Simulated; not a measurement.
# Reflectivity of PbF₂

Fluorocronite (PbF₂), space group Fm3̄m (No. 225), a = 5.927 Å. The run used r²SCAN, for independent particles, on a mesh of 8 × 8 × 8 k-points, with Gaussian lines of 0.17 eV full width. The curve follows from the dielectric function.

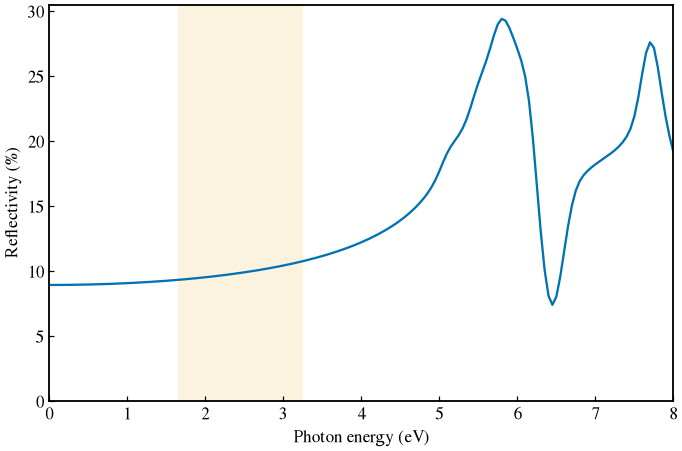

At normal incidence a surface in air reflects 9.5 % of light of 2.0 eV. In the range shown reflectivity peaks at 5.8 eV with 29 %. Visible light is shaded. All of it lies below the calculated gap, so a perfect crystal would be colourless at this level.

Small bumps, above all near the onset, can be left over from the k-mesh. Excitons, which would raise the index near the gap, are left out. Local fields are left out too. r²SCAN as a rule gives too small a gap, and with it too large a refractive index. Spin–orbit coupling, sizeable for Pb, isn't included.

The run (SCF and optical response, r2SCAN, PbF2, 3 atoms, k-mesh 7×7×7, cutoff 500 eV, dense mesh 8×8×8) took 11 s on 4 threads of Intel Xeon Platinum 8259CL at 2.50GHz (Skylake/Cascade Lake), shared host.
